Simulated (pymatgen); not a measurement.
# Site occupancy in a powder pattern: Mg for Mn in BaMnO₃

BaMnO₃, cubic, space group Pm3̄m (No. 221); a = 4.033 Å (computed by DFT). Kinematic patterns for neutrons of 1.5402 Å, with 50 % of the Mn atoms replaced at random by Mg. Each pattern is scaled to its strongest line.

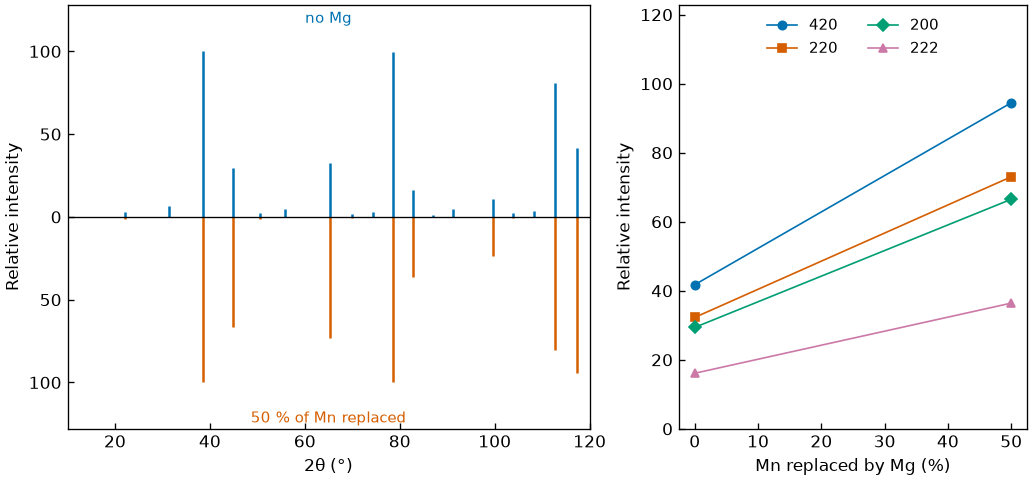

(420) at 117.27° changes most, from 42 % of the strongest line to 94 %. For neutrons Mn has a scattering length of −3.7 fm and Mg one of 5.4 fm, so the site's average goes to 0.8 fm. The cell was kept fixed, so the lines stay where they are; in a real solid solution the lattice constants would change too and shift them. Whether BaMnO₃ takes this structure at room conditions isn't tested here.

What the underlying runs cost (pymatgen, neutron powder pattern, BaMnO3): 2 runs, 1.6 to 1.7 s each, on 1 thread of Arm Neoverse V1, shared host.
